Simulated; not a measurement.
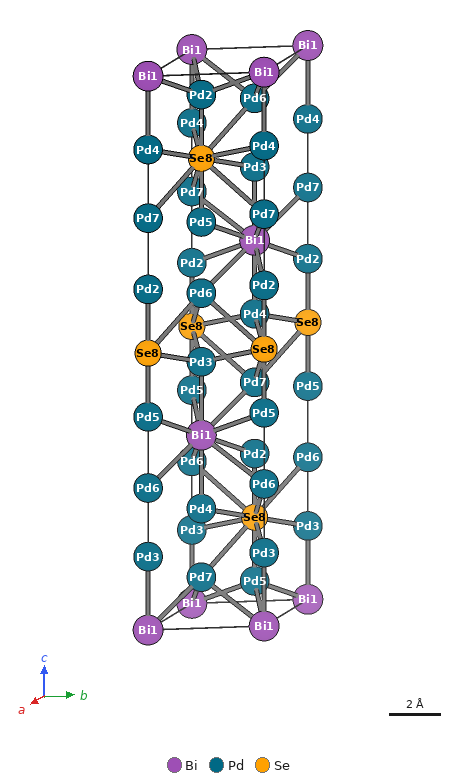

Fig. 1: The structure as given in the input (ball-and-stick view of the cell 3 times as large as that of the calculation, set on its symmetry axes, seen slightly off an axis; atoms are numbered from 1 in the order of the input). An atom can appear more than once, as a periodic image.

# Run report: BiPd₆Se, single-point calculation

BiPd₆Se (R-3m, 8 atoms in the cell), computed with DFT LDA, scalar-relativistic, plane waves, PAW, no spin polarisation.

The structure derives from a Materials Project entry. Figures and captions count atoms from 1; the log counts them from 0 in places.

Input
```yaml
crystal:
  lattice:
    - [-2.298681945, 3.9814339192, 0.0]
    - [-4.59736389, 0.0, 0.0]
    - [-2.298681945, 1.3271446397, 7.4722022489]
  atoms:
    - { symbol: Bi, position: [0.0, 0.0, 0.0] }
    - { symbol: Pd, position: [0.385004, 0.385004, 0.844988] }
    - { symbol: Pd, position: [0.867469, 0.867469, 0.397593] }
    - { symbol: Pd, position: [0.132531, 0.132531, 0.602407] }
    - { symbol: Pd, position: [0.614996, 0.614996, 0.155012] }
    - { symbol: Pd, position: [0.74359, 0.74359, 0.76923] }
    - { symbol: Pd, position: [0.25641, 0.25641, 0.23077] }
    - { symbol: Se, position: [0.5, 0.5, 0.5] }
basis:
  ecutwfc: 420
  fft_grid_basis: typed
kpoints:
  mp_grid: { grid: [6, 6, 6] }
hamiltonian:
  xc: lda
  pseudopotentials: { kind: paw }
scf:
  occupations: { method: gaussian, width: 0.05 }
output:
  forces: true
  stress: true
  eigenvalues: true
  bader: true
  write_density: true
  volumetric_format: npy
```

Run as:
```bash
dft run input.yaml --threads 2 --pin off --max-ram 4096MiB --backend cpu --events-out ev --progress --plain --runs-dir out
```

Log
```
Engine: dft, aarch64-unknown-linux-gnu
Pseudopotentials: kind: paw
Pseudopotential: Bi, paw, valence charge 15, recommended cutoff 420 eV (normal), Bi.paw
Pseudopotential: Pd, paw, valence charge 18, recommended cutoff 420 eV (normal), Pd.paw
Pseudopotential: Se, paw, valence charge 16, recommended cutoff 420 eV (normal), Se.paw
Functional definition: SPW92
  exchange = slater_x
  correlation = pw_c
Crystal: 8 atoms, lattice volume = 136.772 Å³
Basis set: ecut = 420 eV, 2713 PW (Γ)
Bands: 84, of which v1, the nominal top of the filled ones, is band 70 counted from 1 (69 counted from 0)
Symmetry: 12 space group operations
Space group: R-3m (ITA 166), of the structure as read, at distance tolerance 5.2e-5 Å
k-points: 32 of 216
Non-local potential: Bi, projectors of the file, l = 0: 2, l = 1: 2, l = 2: 2, l = 3: 2
Non-local potential: Pd, projectors of the file, l = 0: 2, l = 1: 2, l = 2: 2, l = 3: 1
Non-local potential: Se, projectors of the file, l = 0: 2, l = 1: 2, l = 2: 3, l = 3: 1
PAW form: soft (Blöchl's): semilocal exchange-correlation on the pseudo side does not see the compensation charge
PAW frozen core: Bi, regenerated for the run's functional, and the local potential with it (the file was generated under x = pbe(κ = 0.804, μ = 0.2195149727645171), c = pbe(β = 0.06672455060314922))
PAW frozen core: Pd, regenerated for the run's functional, and the local potential with it (the file was generated under x = pbe(κ = 0.804, μ = 0.2195149727645171), c = pbe(β = 0.06672455060314922))
PAW frozen core: Se, regenerated for the run's functional, and the local potential with it (the file was generated under x = pbe(κ = 0.804, μ = 0.2195149727645171), c = pbe(β = 0.06672455060314922))
PAW one-centre angular grid: Bi, 590 points (default); XC on 64 Gauss nodes
PAW one-centre angular grid: Pd, 590 points (default); XC on 64 Gauss nodes
PAW one-centre angular grid: Se, 590 points (default); XC on 64 Gauss nodes
Initial density: superposition of atomic densities (neutral atoms: chi_scale 0, normalization atom), corrected by the library's trained network
Initial wavefunctions: pseudopotential atomic-orbital guess
Functional: x = slater, c = lda
SCF iter   1: F=—  HF=-58537.503645 eV  |F-HF|=—  |Δ(HF+E_count)|=         —  Δρ=1.45e-2  dr2=2.91e-1  ethr=1.77e-3  ⟨swp⟩=5.9  Hψ=9952  notcnv=0  defer=3
preconditioner: auto → Kerker (q_TF=auto, 2.736 Å⁻¹)  [metal: Δε(μ)=0.031 eV  Ē_g=10.560 eV  σ=0.050 eV  W_gap=0.32  n_scr=42 (ndim 8)  ℏωp=28.6 eV  f_vac=0.000  D(μ)=4.29/eV (n_scr^D=28)]
SCF iter   2: F=—  HF=-58537.452184 eV  |F-HF|=—  |Δ(HF+E_count)|=   5.15e-2  Δρ=5.99e-3  dr2=5.40e-2  ethr=2.09e-4  ⟨swp⟩=2.0  Hψ=3294  notcnv=0  defer=272
SCF iter   3: F=—  HF=-58537.441235 eV  |F-HF|=—  |Δ(HF+E_count)|=   1.09e-2  Δρ=1.20e-3  dr2=4.23e-3  ethr=3.89e-5  ⟨swp⟩=2.0  Hψ=3110  notcnv=0  defer=272
SCF iter   4: F=—  HF=-58537.440663 eV  |F-HF|=—  |Δ(HF+E_count)|=   5.72e-4  Δρ=2.80e-4  dr2=5.34e-4  ethr=3.04e-6  ⟨swp⟩=2.1  Hψ=2773  notcnv=0  defer=272
SCF iter   5: F=—  HF=-58537.440584 eV  |F-HF|=—  |Δ(HF+E_count)|=   7.90e-5  Δρ=1.03e-4  dr2=9.17e-5  ethr=3.84e-7  ⟨swp⟩=2.0  Hψ=3035  notcnv=0  defer=272
SCF iter   6: F=—  HF=-58537.440577 eV  |F-HF|=—  |Δ(HF+E_count)|=   7.42e-6  Δρ=5.75e-5  dr2=8.36e-6  ethr=6.60e-8  ⟨swp⟩=2.0  Hψ=3487  notcnv=0  defer=272
SCF iter   7: F=—  HF=-58537.440576 eV  |F-HF|=—  |Δ(HF+E_count)|=   8.27e-7  Δρ=1.43e-5  dr2=4.95e-7  ethr=6.01e-9  ⟨swp⟩=2.3  Hψ=3341  notcnv=0  defer=272
SCF iter   8: F=-58537.440576 eV  HF=-58537.440576 eV  |F-HF|=1.79e-8  |Δ(HF+E_count)|=   6.39e-8  Δρ=4.37e-6  dr2=2.74e-8  ethr=7.19e-11  ⟨swp⟩=9.1  Hψ=11610  notcnv=0
SCF 1 converged in 8 iterations: F = -58537.440576 eV  dr2 = 2.74e-8
  greatest PAW one-centre occupation: 1.000 electrons in one spin orbital (limit 2), on the Se atom at site 7 (counted from 0), in its partial waves of l = 2
SCF converged after 8 iterations
Free energy (F): -58537.440576 eV
Harris-Foulkes:  -58537.440576 eV  (|F-HF|=1.79e-8)
Internal energy: -58537.435630 eV  (E = F + TS)
E sigma→0 (E₀):  -58537.438103 eV
Entropy (-TS):   -0.004946 eV (-0.618 meV/atom)
Fermi energy:    16.964328 eV
--- Per-component energies (eV) ---
  E_band       = -1375.647581
  E_kinetic    = 3504.989500
  E_local      = -14821.594007  (includes V_loc(G=0)·N_el)
  E_nonlocal   = 1324.359412
  E_hartree    = 6102.428201
  E_xc         = -1256.162685
  E_vxc        = -1506.164375  (∫ρ·V_xc dr)
  E_paw        = -33926.361509  (= ΣΔE_a)
  E_vpaw       = -2082.093214  (= ΣTr[D̂ρ^β])
  E_aug_tail   = 0.000063  (compensation charges beyond the density's cutoff)
  E_ewald      = -19471.391486
  E_core_change = 6.296880  (= ΣΔE_core)
  E_smearing   = -0.004946  (= −TS)
  E_closure    = 0.000000  (closes the sum)
  Σ components = -58537.440576   (vs F -58537.440576, Δ=0.00e0)
--- Forces (eV/Å), atoms counted from 1 ---
  atom   1  Bi     0.00000000    -0.00000000     0.00000000
  atom   2  Pd     0.00000000     0.00000000    -0.06432224
  atom   3  Pd     0.00000000    -0.00000000     0.18147424
  atom   4  Pd    -0.00000000     0.00000000    -0.18147424
  atom   5  Pd    -0.00000000    -0.00000000     0.06432224
  atom   6  Pd     0.00000000     0.00000000    -0.02540259
  atom   7  Pd     0.00000000    -0.00000000     0.02540259
  atom   8  Se     0.00000000     0.00000000     0.00000000
  max |Σ_I F_I| component: 5.20e-17 eV/Å
--- Stress (GPa, compression-positive) ---
      -11.923800      -0.000000      -0.000000
       -0.000000     -11.923800       0.000000
       -0.000000       0.000000     -12.367145
  P = ⅓ Tr σ = -12.0716 GPa (-120.716 kbar)
--- Band table (eV; the first three rows and the last of 32) ---
  k-point 0: bands = ["-66.9553", "-66.9542", "-66.8172", "-66.8107", "-66.5516", "-66.5509", "-32.8264", "-32.8114", "-32.7661", "-32.7661", "-32.7593", "-32.7593", "-32.6435", "-32.6435", "-32.6315", "-32.6190", "-32.6063", "-32.6063", "-32.3484", "-32.3453", "-32.3453", "-32.3436", "-32.3415", "-32.3415", "-32.1631", "-32.1631", "-32.1581", "-32.1581", "-32.1555", "-5.7101", "-5.7101", "-5.6974", "-5.6836", "-5.6836", "2.7564", "5.2313", "10.7580", "11.5687", "11.5687", "11.9144", "12.6462", "12.6462", "12.8884", "12.8884", "13.5896", "13.6979", "13.7087", "13.7087", "14.0469", "14.0469", "14.2688", "14.2688", "14.5625", "14.5625", "14.5715", "15.3221", "15.3307", "15.3307", "15.5364", "15.5364", "15.6764", "15.6764", "15.7546", "15.9178", "15.9178", "15.9586", "16.2421", "16.2421", "17.6687", "17.7745", "17.7745", "18.4394", "19.7511", "19.7511", "21.6274", "21.6274", "22.4105", "22.4956", "22.4956", "22.6584", "23.3299", "24.0801", "24.4428", "24.4428"]
  k-point 1: bands = ["-66.9553", "-66.9542", "-66.8172", "-66.8107", "-66.5516", "-66.5509", "-32.8256", "-32.8124", "-32.7660", "-32.7660", "-32.7593", "-32.7593", "-32.6435", "-32.6435", "-32.6313", "-32.6187", "-32.6063", "-32.6063", "-32.3491", "-32.3450", "-32.3450", "-32.3431", "-32.3417", "-32.3417", "-32.1631", "-32.1631", "-32.1581", "-32.1581", "-32.1555", "-5.7101", "-5.7101", "-5.6974", "-5.6836", "-5.6836", "2.7620", "5.2184", "10.8221", "11.5571", "11.5571", "11.7974", "12.6168", "12.6168", "12.9749", "12.9749", "13.5119", "13.6930", "13.6930", "13.8223", "14.0211", "14.0211", "14.2439", "14.2439", "14.5957", "14.5957", "14.6290", "15.3141", "15.3141", "15.3429", "15.4901", "15.4995", "15.4995", "15.7161", "15.7161", "15.8933", "15.8933", "16.2583", "16.2583", "16.2815", "17.6075", "17.7793", "17.7793", "18.6001", "19.7396", "19.7396", "21.7018", "21.7018", "21.7417", "22.3189", "22.4870", "22.4870", "23.5907", "24.4142", "24.4142", "24.5163"]
  k-point 2: bands = ["-66.9553", "-66.9542", "-66.8172", "-66.8107", "-66.5514", "-66.5510", "-32.8237", "-32.8150", "-32.7660", "-32.7660", "-32.7594", "-32.7594", "-32.6435", "-32.6435", "-32.6309", "-32.6181", "-32.6063", "-32.6063", "-32.3503", "-32.3444", "-32.3444", "-32.3424", "-32.3424", "-32.3423", "-32.1631", "-32.1631", "-32.1581", "-32.1581", "-32.1555", "-5.7101", "-5.7101", "-5.6974", "-5.6836", "-5.6836", "2.7733", "5.1927", "10.9867", "11.5353", "11.5353", "11.5473", "12.5775", "12.5775", "13.1688", "13.1688", "13.5136", "13.6178", "13.6178", "13.9643", "13.9643", "13.9719", "14.1882", "14.1882", "14.5667", "14.7008", "14.7008", "15.0640", "15.2200", "15.2200", "15.4987", "15.4987", "15.6252", "15.7646", "15.7646", "15.8414", "15.8414", "16.2870", "16.2870", "16.7748", "17.6225", "17.7889", "17.7889", "18.7102", "19.7169", "19.7169", "20.8496", "21.8451", "21.8912", "21.8912", "22.4209", "22.4209", "23.5928", "24.3914", "24.3914", "24.5210"]
  k-point 31: bands = ["-66.9540", "-66.9540", "-66.8138", "-66.8138", "-66.5521", "-66.5521", "-32.8243", "-32.8192", "-32.7768", "-32.7683", "-32.7487", "-32.7487", "-32.6470", "-32.6438", "-32.6436", "-32.6032", "-32.6031", "-32.6026", "-32.3580", "-32.3563", "-32.3444", "-32.3438", "-32.3363", "-32.3343", "-32.1652", "-32.1652", "-32.1584", "-32.1584", "-32.1549", "-5.7094", "-5.7094", "-5.6932", "-5.6815", "-5.6815", "3.0164", "5.7485", "11.2624", "11.2847", "11.3747", "12.0370", "12.3556", "12.4700", "13.1596", "13.1934", "13.4185", "13.5153", "13.6426", "13.9678", "14.0563", "14.0891", "14.2088", "14.2790", "14.3402", "14.4456", "14.5321", "14.6311", "14.7767", "14.8339", "15.0661", "15.3587", "15.5218", "15.7580", "15.7660", "15.9871", "16.0601", "16.1436", "16.3819", "16.3862", "16.4452", "16.7491", "16.8779", "16.9443", "19.3660", "19.7430", "20.8109", "21.6841", "22.8763", "23.1157", "24.0165", "24.0519", "24.7115", "24.8351", "25.9258", "26.4645"]
--- Bader charges: 8 sites ---
  site symbol  charge [e]  shift [e]
     0     Bi      0.6937     0.0000
     1     Pd     -0.1685     0.0005
     2     Pd     -0.0446     0.0000
     3     Pd     -0.0446     0.0000
     4     Pd     -0.1684     0.0005
     5     Pd     -0.1480     0.0000
     6     Pd     -0.1480     0.0000
     7     Se      0.0286     0.0011
  estimated error of the sums over rays = 6.5e-4 e
```

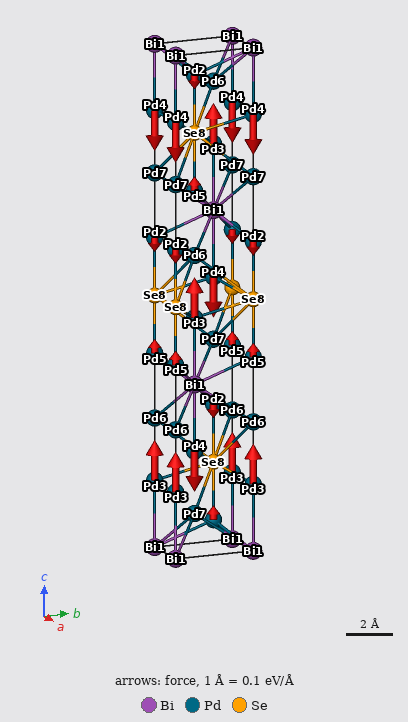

Fig. 2: Forces on the atoms as red arrows (ball-and-stick view of the cell 3 times as large as that of the calculation, set on its symmetry axes, seen slightly off an axis; atoms are numbered from 1 in the order of the input). The largest act on Pd3, Pd4 (0.18 eV/Å); Pd2, Pd5 (0.06 eV/Å). The geometry is not a stationary point of this energy.

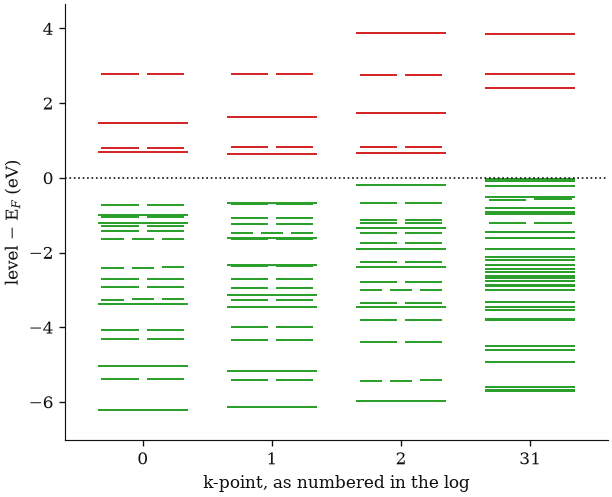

Fig. 3: Kohn–Sham levels near the Fermi level (dotted) at the few k-points that the log prints; levels within 0.02 eV of each other stand side by side. The system is metallic on the full mesh.

Summary

```csv
quantity,value
outcome,converged
space group (tolerance 0.01 Å),R-3m (166)
electrons treated,139
free energy,−58537.4406 eV
Fermi energy,16.964 eV
gap on the k-point mesh,none (metallic)
pressure,−12.07 GPa
largest force (length of the vector),0.181 eV/Å
hardware,"2 threads of Arm Neoverse N1, 98 GiB of memory available, shared host"
wall time,52 s (CPU time 1.7 min)
peak memory,0.58 GiB
```

Remarks

Spin–orbit coupling is left out, which matters for Bi. The cell is under a tension of 12.1 GPa at this level, so it is not at its equilibrium volume.
